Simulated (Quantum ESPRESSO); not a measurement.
# Vibrational modes of Li₂S

Li₂S, cubic, space group Fm3̄m (No. 225). Drawn are two of the zone-centre modes. The arrows give direction and relative size of each atom's displacement. Modes computed with PBE in Quantum ESPRESSO (a plane-wave cutoff of 1007 eV and 6 × 6 × 6 k-points), at the computed lattice constants.

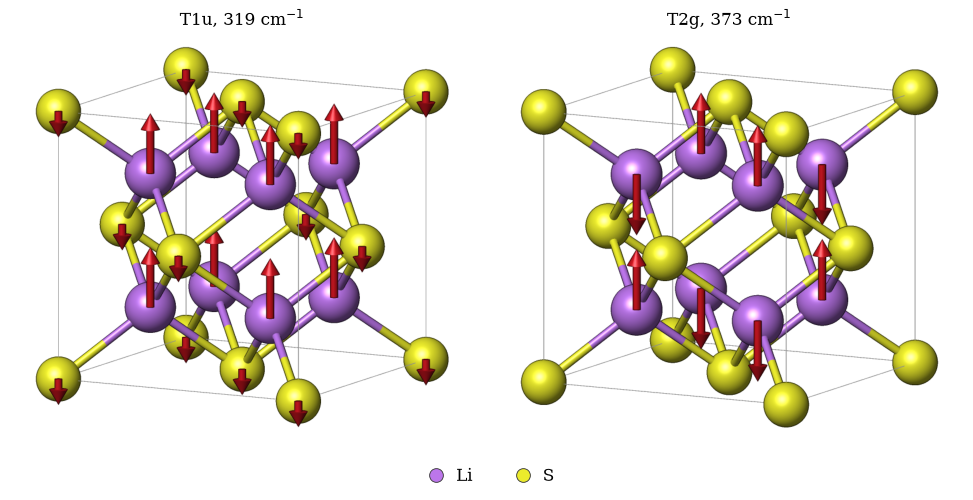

- The T1u mode at 319 cm⁻¹ is threefold, so the motion can also point elsewhere; in it Li has 70 % of the kinetic energy. It absorbs infrared light.
- The T2g mode at 373 cm⁻¹ is threefold, so the motion can also point elsewhere; in it only Li atoms move. It absorbs no infrared light.
- The electric field that a polar vibration sets up near the zone centre splits off a longitudinal mode at a higher frequency, which isn't drawn here.

Measured cost of this study's runs, whether or not they are used above (PBE, Li2S, 3 atoms, k-mesh 6×6×6, cutoff 74 Ry), on shared hosts:

| program | run | q-mesh | hardware | wall time |
| --- | --- | --- | --- | --- |
| Quantum ESPRESSO's pw.x | SCF | – | 2 MPI ranks of AMD EPYC 9R14 (Zen 4) | 3.7 s |
| Quantum ESPRESSO's ph.x | phonons by linear response | 2×2×2 | 2 MPI ranks of AMD EPYC 9R14 (Zen 4) | 3.8 min |
| Quantum ESPRESSO's dynmat.x | zone-centre modes, IR and Raman | – | 1 thread of AMD EPYC 9R14 (Zen 4) | 0.65 s |

Each time is that of one step. Some steps read the files of earlier runs, which need not all be listed here.

[This study's Quantum ESPRESSO runs used version 7.5.]
